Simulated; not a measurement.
System: Nb$_{2}$MoS$_{6}$, space group C2 (No. 5), 9 atoms in the cell.

```cif
data_structure
_symmetry_space_group_name_H-M 'P 1'
_symmetry_Int_Tables_number 1
_cell_length_a 5.7203
_cell_length_b 5.7203
_cell_length_c 7.0918
_cell_angle_alpha 102.117
_cell_angle_beta 102.117
_cell_angle_gamma 59.977
_cell_volume 194.93
loop_
_atom_site_label
_atom_site_type_symbol
_atom_site_fract_x
_atom_site_fract_y
_atom_site_fract_z
_atom_site_occupancy
Nb1 Nb 0.58910 0.07759 0.00002 1
Nb2 Nb 0.92241 0.41090 0.99998 1
Mo1 Mo 0.25568 0.74432 0.00000 1
S1 S 0.88998 0.70503 0.77414 1
S2 S 0.21663 0.03161 0.77417 1
S3 S 0.54315 0.37845 0.77418 1
S4 S 0.96839 0.78337 0.22583 1
S5 S 0.29497 0.11002 0.22586 1
S6 S 0.62155 0.45685 0.22582 1
```

DFT r2SCAN, scalar-relativistic, plane waves, PAW, no spin polarisation, 8×8×6 k mesh, Gaussian smearing of 0.1 eV.

What does the calculation give for the electronic structure? The path is Γ–C|C2–Y2–Γ–M2–D|D2–A–Γ|L2–Γ–V2.

A metal: 3 bands cross the Fermi level along this path. The last band that the electron count would fill rises to 0.40 eV above the Fermi level at A, leaving holes there, and the next band dips to 0.33 eV below it between Γ and C, holding electrons: an overlap of 0.74 eV. At Γ the nearest levels lie 0.96 eV below and 0.38 eV above the Fermi level.

The structure is an invented one, so it need not be a known or stable phase.

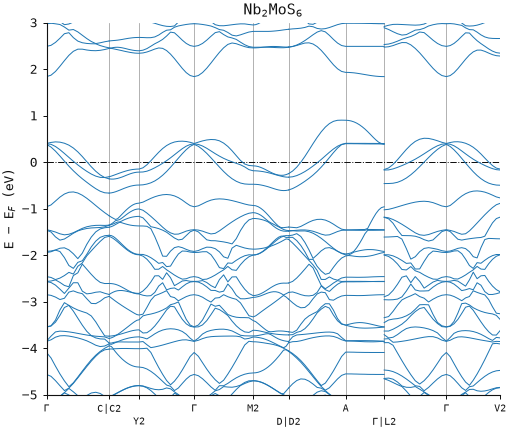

Band structure. Energies are counted from the Fermi level.

Time and hardware: the r2SCAN single point behind this (9 atoms in its input) needed 6.1 min of wall time on 4 threads of Intel Xeon at 2.5 GHz (Skylake/Cascade Lake), with a peak memory of 2.7 GiB. The command was `dft run input.yaml --threads 4 --pin off --max-ram 8192MiB --backend cpu --events-out ev --progress --plain --runs-dir out`. The host was shared, and the program was a development build.
